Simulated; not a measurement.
**Geometry relaxation of SrLaTlCuO$_{5}$ (part 1 of 6)**

The run: geometry relaxation of SrLaTlCuO$_{5}$ (disordered cell, 18 atoms in the cell). Method and program: DFT PBE, scalar-relativistic, plane waves, PAW, spin-polarised.

The structure derives from a Materials Project entry. It belongs to a series of runs on one base structure; here: the quenched cell relaxed, volume free. Figures and captions count atoms from 1; the log counts them from 0 in places.

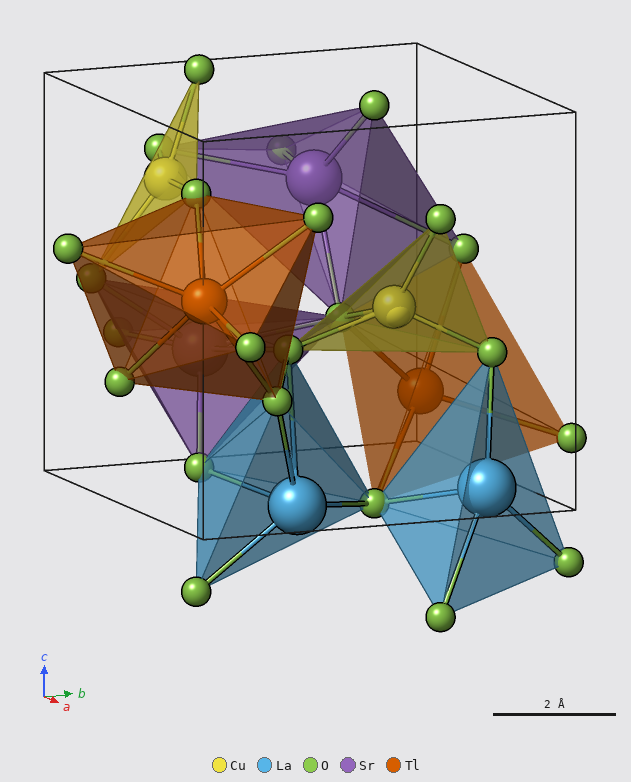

*The starting structure (polyhedral view of the cell of the calculation, seen slightly off an axis; polyhedra are completed across the faces of the cell). An atom can appear more than once, as a periodic image.*

**Input file**
```yaml
crystal:
  lattice:
    - [6.6770510227, 0.0, 0.0]
    - [0.0, 6.6770510227, 0.0]
    - [0.0, 0.0, 6.6770510227]
  atoms:
    - { symbol: Cu, position: [0.4002996726, 0.154732199, 0.7917168168], spin: 0.15 }
    - { symbol: Cu, position: [0.7554107167, 0.61700868, 0.4970713075], spin: 0.15 }
    - { symbol: La, position: [0.8152593509, 0.8402423411, 0.0363859279] }
    - { symbol: La, position: [0.7566612498, 0.356282287, 0.0174760019] }
    - { symbol: O, position: [0.9227424222, 0.6700769071, 0.7424619336], spin: 0.014 }
    - { symbol: O, position: [0.5527196432, 0.6503022061, 0.9655437409], spin: 0.014 }
    - { symbol: O, position: [0.7233291936, 0.34619584, 0.4038163125], spin: 0.014 }
    - { symbol: O, position: [0.7854221934, 0.8672871514, 0.3695001208], spin: 0.014 }
    - { symbol: O, position: [0.4551639773, 0.6001334418, 0.4194657714], spin: 0.014 }
    - { symbol: O, position: [0.8994500878, 0.2418648482, 0.3126632703], spin: 0.014 }
    - { symbol: O, position: [0.3222088443, 0.9889294995, 0.5400363271], spin: 0.014 }
    - { symbol: O, position: [0.4663186374, 0.2167339575, 0.0727406545], spin: 0.014 }
    - { symbol: O, position: [0.7312177508, 0.0958160479, 0.8155313388], spin: 0.014 }
    - { symbol: O, position: [0.1363952273, 0.2504080314, 0.8142436624], spin: 0.014 }
    - { symbol: Sr, position: [0.2576943666, 0.3091675096, 0.3285690055] }
    - { symbol: Sr, position: [0.2713579324, 0.6086554389, 0.7376733602] }
    - { symbol: Tl, position: [0.362711766, 0.8557315689, 0.1996890182] }
    - { symbol: Tl, position: [0.9705636478, 0.0153649402, 0.5930531966] }
basis:
  ecutwfc: 420
kpoints:
  mp_grid: { grid: [1, 1, 1] }
hamiltonian:
  xc: pbe
scf:
  occupations: { method: gaussian, width: 0.05 }
  lower_state_search: "off"
output:
  forces: true
  stress: true
  eigenvalues: true
  populations: true
magnetization:
  spin_polarized: true
relax:
  adjacent_minimum: "off"
  f_tol: 0.05
  max_steps: 45
  cell: { stress_tol: 0.3, fix: [shape] }
```

Launch command:
```bash
dft run input.yaml --threads 8 --pin off --max-ram 14336MiB --backend cpu --events-out ev --progress --plain --runs-dir out
```

**The program's output**
```
La: projections on atomic orbitals take those of the free atom [Kr 4d10] 4f0 5s2 5p6 5d1 6s2, of charge +0.00 (hamiltonian.pseudopotentials.projection_atoms); the dataset's partial waves leave at most 1.9e-5 of an orbital's norm unspanned inside its sphere
Engine: dft, x86_64-unknown-linux-gnu
Pseudopotentials: kind: paw
Pseudopotential: Cu, paw, valence charge 19, recommended cutoff 420 eV (normal), Cu.paw
Pseudopotential: La, paw, valence charge 11, recommended cutoff 420 eV (normal), La.paw
Pseudopotential: O, paw, valence charge 6, recommended cutoff 420 eV (normal), O.paw
Pseudopotential: Sr, paw, valence charge 10, recommended cutoff 420 eV (normal), Sr.paw
Pseudopotential: Tl, paw, valence charge 13, recommended cutoff 420 eV (normal), Tl.paw
Functional definition: PBE
  parameter kappa = 0.804
  parameter beta = 0.06672455060314922
  exchange = pbe_x(kappa = kappa, mu = beta*pi^2/3)
  correlation = pbe_c(beta = beta)
Crystal: 18 atoms, lattice volume = 297.683 Å³
Basis set: ecut = 420 eV, 5743 PW (Γ), exchange–correlation on 90×90×90 points (8 copies of the dense FFT grid, shifted against one another)
Bands: 102, of which v1, the nominal top of the filled ones, is band 83 counted from 1 (82 counted from 0)
Symmetry: 1 space group operations
Space group: P1 (ITA 1), of the structure as read, at distance tolerance 6.7e-5 Å
Magnetic group: BNS 1.1 (UNI 1), of the structure as read, at distance tolerance 6.7e-5 Å
k-points: 1
Non-local potential: Cu, projectors of the file, l = 0: 3, l = 1: 2, l = 2: 3, l = 3: 1
Non-local potential: La, projectors of the file, l = 0: 3, l = 1: 2, l = 2: 2, l = 3: 3
Non-local potential: O, projectors of the file, l = 0: 2, l = 1: 2, l = 2: 1
Non-local potential: Sr, projectors of the file, l = 0: 3, l = 1: 2, l = 2: 2
Non-local potential: Tl, projectors of the file, l = 0: 2, l = 1: 2, l = 2: 2, l = 3: 1
PAW form: soft (Blöchl's): semilocal exchange-correlation on the pseudo side does not see the compensation charge
PAW one-centre angular grid: Cu, 590 points (default); XC on 64 Gauss nodes
PAW one-centre angular grid: La, 590 points (default); XC on 64 Gauss nodes
PAW one-centre angular grid: O, 110 points (default); XC on 64 Gauss nodes
PAW one-centre angular grid: Sr, 110 points (default); XC on 64 Gauss nodes
PAW one-centre angular grid: Tl, 590 points (default); XC on 64 Gauss nodes
Initial density: superposition of atomic densities (chi_scale 0.1, normalization cell, long waves kept (reshape's long-wave potential 0.22 eV rms))
Starting moments: Σ|m| = 0.44 μB on 12 of 18 sites
Initial wavefunctions: pseudopotential atomic-orbital guess
Functional: x = pbe(κ = 0.804, μ = 0.2195149727645171), c = pbe(β = 0.06672455060314922)
SCF iter   1: F=—  HF=-61430.251460 eV  |F-HF|=—  |Δ(HF+E_count)|=         —  Δρ=3.18e-1 (↑3.15e-1 ↓3.18e-1)  dr2=1.88e3  dr2_m=4.06e-2  M=0.360 μB ∫|m|=0.454 μB  β_m=0.30  ethr=3.10e-3  ⟨swp⟩=8.0  Hψ=962  notcnv=0
preconditioner: auto → Resta (q_TF=auto, 2.475 Å⁻¹)  ε∞=7.8  [insulator: Δε(μ)=0.054 eV  Ē_g=9.826 eV  σ=0.050 eV  W_gap=0.55  n_scr=80 (ndim 8)  ℏωp=25.6 eV  f_vac=0.000  D(μ)=25.34/eV (n_scr^D=304)  ε∞_Penn≈7.8]
spin=Collinear: Resta preconditioning applied to the charge; magnetization (m = ρ↑ − ρ↓) channel mixes plain (no charge-response kernel on spin).
SCF iter   2: F=—  HF=-61491.462423 eV  |F-HF|=—  |Δ(HF+E_count)|=    6.12e1  Δρ=1.47e-1 (↑1.37e-1 ↓1.47e-1)  dr2=1.98e2  dr2_m=1.00e-1  M=0.000 μB ∫|m|=0.039 μB  β_m=0.30  ethr=3.10e-3  ⟨swp⟩=13.0  Hψ=902  notcnv=0  defer=30
SCF iter   3: F=—  HF=-61436.482438 eV  |F-HF|=—  |Δ(HF+E_count)|=    5.50e1  Δρ=9.44e-2 (↑9.02e-2 ↓9.44e-2)  dr2=9.35e1  dr2_m=4.28e-2  M=0.000 μB ∫|m|=0.049 μB  β_m=0.30  ethr=3.10e-3  ⟨swp⟩=6.0  Hψ=716  notcnv=0  defer=26
SCF iter   4: F=—  HF=-61420.993323 eV  |F-HF|=—  |Δ(HF+E_count)|=    1.55e1  Δρ=7.10e-2 (↑6.71e-2 ↓7.10e-2)  dr2=5.92e1  dr2_m=1.88e-2  M=0.114 μB ∫|m|=0.122 μB  β_m=0.30  ethr=3.10e-3  ⟨swp⟩=4.0  Hψ=512  notcnv=0  defer=26
SCF iter   5: F=—  HF=-61409.150471 eV  |F-HF|=—  |Δ(HF+E_count)|=    1.18e1  Δρ=5.37e-2 (↑5.37e-2 ↓5.26e-2)  dr2=2.90e1  dr2_m=1.07e-2  M=0.000 μB ∫|m|=0.044 μB  β_m=0.30  ethr=3.10e-3  ⟨swp⟩=7.0  Hψ=464  notcnv=0  defer=26
SCF iter   6: F=—  HF=-61408.738413 eV  |F-HF|=—  |Δ(HF+E_count)|=   4.12e-1  Δρ=4.06e-2 (↑3.95e-2 ↓4.06e-2)  dr2=2.33e1  dr2_m=6.67e-3  M=0.000 μB ∫|m|=0.028 μB  β_m=0.30  ethr=3.10e-3  ⟨swp⟩=3.0  Hψ=424  notcnv=0  defer=26
Mixer restart at iter 6: flushing history
spin-set hold released at iteration 6 (site moments contracting): the magnetisation degrees of freedom join the quasi-Newton model from the next iteration; the mixer history was flushed
SCF iter   7: F=—  HF=-61407.218754 eV  |F-HF|=—  |Δ(HF+E_count)|=    1.52e0  Δρ=4.36e-2 (↑4.34e-2 ↓4.36e-2)  dr2=2.18e1  dr2_m=3.41e-3  M=0.000 μB ∫|m|=0.025 μB  β_m=0.27  ethr=3.10e-3  ⟨swp⟩=5.0  Hψ=374  notcnv=0  defer=26
SCF iter   8: F=—  HF=-61405.135354 eV  |F-HF|=—  |Δ(HF+E_count)|=    2.08e0  Δρ=3.25e-2 (↑3.21e-2 ↓3.25e-2)  dr2=1.47e1  dr2_m=2.67e-3  M=0.000 μB ∫|m|=0.020 μB  β_m=0.22  ethr=3.10e-3  ⟨swp⟩=3.0  Hψ=418  notcnv=0  defer=28
SCF iter   9: F=—  HF=-61403.426770 eV  |F-HF|=—  |Δ(HF+E_count)|=    1.71e0  Δρ=1.92e-2 (↑1.87e-2 ↓1.92e-2)  dr2=4.91e0  dr2_m=9.20e-4  M=0.002 μB ∫|m|=0.019 μB  β_m=0.21  ethr=3.10e-3  ⟨swp⟩=3.0  Hψ=336  notcnv=0  defer=28
SCF iter  10: F=—  HF=-61402.883464 eV  |F-HF|=—  |Δ(HF+E_count)|=   5.43e-1  Δρ=1.70e-2 (↑1.70e-2 ↓1.70e-2)  dr2=3.78e0  dr2_m=3.19e-4  M=0.002 μB ∫|m|=0.014 μB  β_m=0.31  ethr=2.96e-3  ⟨swp⟩=2.0  Hψ=242  notcnv=0  defer=28
SCF iter  11: F=—  HF=-61402.840804 eV  |F-HF|=—  |Δ(HF+E_count)|=   4.27e-2  Δρ=2.11e-2 (↑2.11e-2 ↓2.11e-2)  dr2=6.10e0  dr2_m=9.71e-5  M=0.000 μB ∫|m|=0.007 μB  β_m=0.36  ethr=2.28e-3  ⟨swp⟩=4.0  Hψ=190  notcnv=0  defer=28
SCF iter  12: F=—  HF=-61402.686995 eV  |F-HF|=—  |Δ(HF+E_count)|=   1.54e-1  Δρ=4.01e-3 (↑3.69e-3 ↓4.01e-3)  dr2=1.96e-1  dr2_m=1.54e-4  M=0.010 μB ∫|m|=0.023 μB  β_m=0.35  ethr=2.28e-3  ⟨swp⟩=1.0  Hψ=236  notcnv=0  defer=28
SCF iter  13: F=—  HF=-61402.680638 eV  |F-HF|=—  |Δ(HF+E_count)|=   6.36e-3  Δρ=5.50e-3 (↑4.06e-3 ↓5.50e-3)  dr2=3.02e-1  dr2_m=1.54e-3  M=0.017 μB ∫|m|=0.075 μB  β_m=0.35  ethr=1.18e-4  ⟨swp⟩=4.0  Hψ=190  notcnv=0  defer=28
SCF iter  14: F=—  HF=-61402.677994 eV  |F-HF|=—  |Δ(HF+E_count)|=   2.64e-3  Δρ=4.31e-3 (↑1.93e-3 ↓4.31e-3)  dr2=3.29e-2  dr2_m=2.37e-2  M=0.039 μB ∫|m|=0.298 μB  β_m=0.67  ethr=1.18e-4  ⟨swp⟩=3.0  Hψ=186  notcnv=0  defer=28
SCF iter  15: F=—  HF=-61402.691717 eV  |F-HF|=—  |Δ(HF+E_count)|=   1.37e-2  Δρ=9.01e-3 (↑7.86e-3 ↓9.01e-3)  dr2=1.44e-2  dr2_m=1.91e-1  M=0.058 μB ∫|m|=0.873 μB  β_m=0.51  ethr=1.98e-5  ⟨swp⟩=1.0  Hψ=176  notcnv=0  defer=28  recentre
SCF iter  16: F=—  HF=-61402.677154 eV  |F-HF|=—  |Δ(HF+E_count)|=   1.46e-2  Δρ=2.52e-3 (↑5.75e-4 ↓2.52e-3)  dr2=1.90e-2  dr2_m=4.77e-3  M=0.060 μB ∫|m|=0.123 μB  β_m=0.75  ethr=8.67e-6  ⟨swp⟩=2.0  Hψ=234  notcnv=0  defer=28
SCF iter  17: F=—  HF=-61402.679140 eV  |F-HF|=—  |Δ(HF+E_count)|=   1.99e-3  Δρ=3.07e-3 (↑3.07e-3 ↓1.49e-3)  dr2=5.27e-2  dr2_m=4.80e-3  M=0.166 μB ∫|m|=0.170 μB  β_m=0.39  ethr=8.67e-6  ⟨swp⟩=2.0  Hψ=262  notcnv=0  defer=28  recentre
SCF iter  18: F=—  HF=-61402.679866 eV  |F-HF|=—  |Δ(HF+E_count)|=   7.26e-4  Δρ=3.61e-3 (↑1.09e-3 ↓3.61e-3)  dr2=2.84e-2  dr2_m=1.27e-2  M=0.201 μB ∫|m|=0.207 μB  β_m=0.78  ethr=8.67e-6  ⟨swp⟩=2.0  Hψ=264  notcnv=0  defer=28
SCF iter  19: F=—  HF=-61402.683056 eV  |F-HF|=—  |Δ(HF+E_count)|=   3.19e-3  Δρ=4.59e-3 (↑3.30e-3 ↓4.59e-3)  dr2=3.03e-2  dr2_m=3.68e-2  M=0.481 μB ∫|m|=0.491 μB  β_m=0.68  ethr=8.67e-6  ⟨swp⟩=2.0  Hψ=264  notcnv=0  defer=28
SCF iter  20: F=—  HF=-61402.681418 eV  |F-HF|=—  |Δ(HF+E_count)|=   1.64e-3  Δρ=4.08e-3 (↑3.17e-3 ↓4.08e-3)  dr2=1.07e-1  dr2_m=1.42e-2  M=0.314 μB ∫|m|=0.321 μB  β_m=0.84  ethr=8.67e-6  ⟨swp⟩=1.0  Hψ=236  notcnv=0  defer=28
SCF iter  21: F=—  HF=-61402.678920 eV  |F-HF|=—  |Δ(HF+E_count)|=   2.50e-3  Δρ=2.41e-3 (↑1.67e-3 ↓2.41e-3)  dr2=3.38e-2  dr2_m=3.89e-3  M=0.166 μB ∫|m|=0.171 μB  β_m=0.92  ethr=8.67e-6  ⟨swp⟩=1.5  Hψ=190  notcnv=0  defer=28
SCF iter  22: F=—  HF=-61402.678082 eV  |F-HF|=—  |Δ(HF+E_count)|=   8.38e-4  Δρ=1.13e-3 (↑1.13e-3 ↓7.10e-4)  dr2=3.67e-3  dr2_m=1.55e-3  M=0.109 μB ∫|m|=0.112 μB  β_m=0.96  ethr=8.67e-6  ⟨swp⟩=2.0  Hψ=186  notcnv=0  defer=28
SCF iter  23: F=—  HF=-61402.677702 eV  |F-HF|=—  |Δ(HF+E_count)|=   3.80e-4  Δρ=8.26e-4 (↑8.26e-4 ↓4.32e-4)  dr2=2.39e-3  dr2_m=6.60e-4  M=0.055 μB ∫|m|=0.057 μB  β_m=0.98  ethr=2.21e-6  ⟨swp⟩=2.0  Hψ=203  notcnv=0  defer=28
SCF iter  24: F=—  HF=-61402.677683 eV  |F-HF|=—  |Δ(HF+E_count)|=   1.88e-5  Δρ=1.13e-3 (↑1.13e-3 ↓4.23e-4)  dr2=7.34e-3  dr2_m=4.88e-4  M=0.025 μB ∫|m|=0.038 μB  β_m=0.99  ethr=1.44e-6  ⟨swp⟩=1.0  Hψ=176  notcnv=0  defer=28  recentre
SCF iter  25: F=—  HF=-61402.677676 eV  |F-HF|=—  |Δ(HF+E_count)|=   7.21e-6  Δρ=1.08e-3 (↑1.08e-3 ↓2.41e-4)  dr2=4.54e-3  dr2_m=7.00e-4  M=0.018 μB ∫|m|=0.049 μB  β_m=0.93  ethr=1.44e-6  ⟨swp⟩=1.0  Hψ=176  notcnv=0  defer=28
SCF iter  26: F=—  HF=-61402.677725 eV  |F-HF|=—  |Δ(HF+E_count)|=   4.85e-5  Δρ=1.06e-3 (↑1.06e-3 ↓3.90e-4)  dr2=2.47e-3  dr2_m=1.13e-3  M=0.016 μB ∫|m|=0.064 μB  β_m=0.96  ethr=1.44e-6  ⟨swp⟩=1.0  Hψ=176  notcnv=0  defer=28
SCF iter  27: F=—  HF=-61402.677686 eV  |F-HF|=—  |Δ(HF+E_count)|=   3.85e-5  Δρ=9.37e-4 (↑9.37e-4 ↓6.54e-4)  dr2=3.48e-4  dr2_m=1.69e-3  M=-0.013 μB ∫|m|=0.083 μB  β_m=0.07  ethr=1.44e-6  ⟨swp⟩=1.0  Hψ=176  notcnv=0  defer=28
SCF iter  28: F=—  HF=-61402.677705 eV  |F-HF|=—  |Δ(HF+E_count)|=   1.94e-5  Δρ=6.86e-4 (↑6.86e-4 ↓6.75e-4)  dr2=5.36e-5  dr2_m=1.25e-3  M=0.001 μB ∫|m|=0.070 μB  β_m=0.17  ethr=2.10e-7  ⟨swp⟩=1.0  Hψ=176  notcnv=0  defer=28
SCF iter  29: F=—  HF=-61402.677670 eV  |F-HF|=—  |Δ(HF+E_count)|=   3.55e-5  Δρ=7.15e-4 (↑4.74e-4 ↓7.15e-4)  dr2=3.05e-4  dr2_m=9.44e-4  M=0.034 μB ∫|m|=0.053 μB  β_m=0.66  ethr=3.23e-8  ⟨swp⟩=2.0  Hψ=318  notcnv=0  defer=28
SCF iter  30: F=—  HF=-61402.678311 eV  |F-HF|=—  |Δ(HF+E_count)|=   6.41e-4  Δρ=2.02e-3 (↑9.26e-4 ↓2.02e-3)  dr2=6.78e-3  dr2_m=5.33e-3  M=0.136 μB ∫|m|=0.140 μB  β_m=0.63  ethr=3.23e-8  ⟨swp⟩=3.0  Hψ=346  notcnv=0  defer=28  recentre
SCF iter  31: F=—  HF=-61402.677707 eV  |F-HF|=—  |Δ(HF+E_count)|=   6.05e-4  Δρ=1.00e-3 (↑3.45e-4 ↓1.00e-3)  dr2=4.80e-3  dr2_m=4.65e-4  M=0.034 μB ∫|m|=0.036 μB  β_m=0.82  ethr=3.23e-8  ⟨swp⟩=2.5  Hψ=345  notcnv=0  defer=28
SCF iter  32: F=—  HF=-61402.677591 eV  |F-HF|=—  |Δ(HF+E_count)|=   1.15e-4  Δρ=1.50e-4 (↑1.12e-4 ↓1.50e-4)  dr2=2.09e-4  dr2_m=5.07e-6  M=0.004 μB ∫|m|=0.005 μB  β_m=0.67  ethr=3.23e-8  ⟨swp⟩=2.0  Hψ=344  notcnv=0  defer=28
SCF iter  33: F=—  HF=-61402.677585 eV  |F-HF|=—  |Δ(HF+E_count)|=   6.30e-6  Δρ=1.23e-4 (↑1.23e-4 ↓1.04e-4)  dr2=1.59e-4  dr2_m=1.38e-6  M=0.003 μB ∫|m|=0.003 μB  β_m=0.79  ethr=3.23e-8  ⟨swp⟩=2.0  Hψ=254  notcnv=0  defer=28
SCF iter  34: F=—  HF=-61402.677592 eV  |F-HF|=—  |Δ(HF+E_count)|=   6.74e-6  Δρ=1.54e-4 (↑1.13e-4 ↓1.54e-4)  dr2=1.35e-4  dr2_m=2.52e-5  M=-0.014 μB ∫|m|=0.015 μB  β_m=0.90  ethr=3.23e-8  ⟨swp⟩=1.5  Hψ=206  notcnv=0  defer=28
SCF iter  35: F=—  HF=-61402.677584 eV  |F-HF|=—  |Δ(HF+E_count)|=   7.26e-6  Δρ=4.67e-5 (↑3.23e-5 ↓4.67e-5)  dr2=3.51e-6  dr2_m=3.72e-6  M=-0.005 μB ∫|m|=0.005 μB  β_m=0.63  ethr=3.23e-8  ⟨swp⟩=1.0  Hψ=176  notcnv=0  defer=28
SCF iter  36: F=—  HF=-61402.677562 eV  |F-HF|=—  |Δ(HF+E_count)|=   2.27e-5  Δρ=2.39e-5 (↑1.62e-5 ↓2.39e-5)  dr2=4.26e-6  dr2_m=2.13e-7  M=-0.001 μB ∫|m|=0.001 μB  β_m=0.44  ethr=2.11e-9  ⟨swp⟩=2.0  Hψ=324  notcnv=0  defer=28
SCF iter  37: F=—  HF=-61402.677562 eV  |F-HF|=—  |Δ(HF+E_count)|=   1.37e-7  Δρ=5.44e-6 (↑3.33e-6 ↓5.44e-6)  dr2=1.84e-7  dr2_m=1.31e-8  M=-0.000 μB ∫|m|=0.000 μB  β_m=0.50  ethr=2.11e-9  ⟨swp⟩=1.0  Hψ=176  notcnv=0  defer=28
SCF iter  38: F=—  HF=-61402.677562 eV  |F-HF|=—  |Δ(HF+E_count)|=   2.79e-8  Δρ=1.24e-5 (↑8.56e-6 ↓1.24e-5)  dr2=1.48e-6  dr2_m=1.08e-8  M=0.000 μB ∫|m|=0.000 μB  β_m=0.50  ethr=6.02e-11  ⟨swp⟩=16.0  Hψ=1241  notcnv=0
iter 39 did not close the SCF: its close was put off for a magnetic moment that had not settled (scf_convergence_deferred on its scf_iter line)
SCF iter  39: F=-61402.677562 eV  HF=-61402.677562 eV  |F-HF|=1.44e-8  |Δ(HF+E_count)|=   1.70e-9  Δρ=6.39e-6 (↑6.39e-6 ↓4.72e-6)  dr2=6.56e-8  dr2_m=7.50e-8  M=0.001 μB ∫|m|=0.001 μB  β_m=0.75  ethr=6.02e-11  ⟨swp⟩=2.0  Hψ=554  notcnv=0
iter 40 did not close the SCF: its close was put off for a magnetic moment that had not settled (scf_convergence_deferred on its scf_iter line)
SCF iter  40: F=-61402.677562 eV  HF=-61402.677562 eV  |F-HF|=1.37e-8  |Δ(HF+E_count)|=   1.21e-8  Δρ=6.52e-6 (↑6.52e-6 ↓5.89e-6)  dr2=5.48e-8  dr2_m=9.38e-8  M=0.001 μB ∫|m|=0.001 μB  β_m=0.88  ethr=3.95e-11  ⟨swp⟩=2.0  Hψ=516  notcnv=0
SCF iter  41: F=—  HF=-61402.677562 eV  |F-HF|=—  |Δ(HF+E_count)|=   1.02e-7  Δρ=1.77e-5 (↑1.39e-5 ↓1.77e-5)  dr2=2.03e-7  dr2_m=6.39e-7  M=0.002 μB ∫|m|=0.002 μB  β_m=0.84  ethr=3.30e-11  ⟨swp⟩=2.0  Hψ=336  notcnv=0  recentre
SCF iter  42: F=—  HF=-61402.677562 eV  |F-HF|=—  |Δ(HF+E_count)|=   7.07e-8  Δρ=1.12e-5 (↑1.12e-5 ↓7.65e-6)  dr2=3.02e-7  dr2_m=1.88e-7  M=0.001 μB ∫|m|=0.001 μB  β_m=0.92  ethr=3.30e-11  ⟨swp⟩=2.0  Hψ=296  notcnv=0
SCF iter  43: F=—  HF=-61402.677562 eV  |F-HF|=—  |Δ(HF+E_count)|=   4.09e-9  Δρ=1.05e-5 (↑7.06e-6 ↓1.05e-5)  dr2=2.16e-7  dr2_m=1.71e-7  M=0.001 μB ∫|m|=0.001 μB  β_m=0.96  ethr=3.30e-11  ⟨swp⟩=2.0  Hψ=240  notcnv=0
SCF iter  44: F=—  HF=-61402.677562 eV  |F-HF|=—  |Δ(HF+E_count)|=   5.44e-8  Δρ=1.48e-5 (↑1.21e-5 ↓1.48e-5)  dr2=3.22e-7  dr2_m=4.24e-7  M=0.002 μB ∫|m|=0.002 μB  β_m=0.98  ethr=3.30e-11  ⟨swp⟩=2.0  Hψ=318  notcnv=0
```

Cost: the PBE cell relaxation behind this (18 atoms in its input) took 42 s of wall time on 8 threads of Intel Xeon 6975P-C (Granite Rapids), with a peak memory of 0.71 GiB. The host was shared, and the program was a development build.
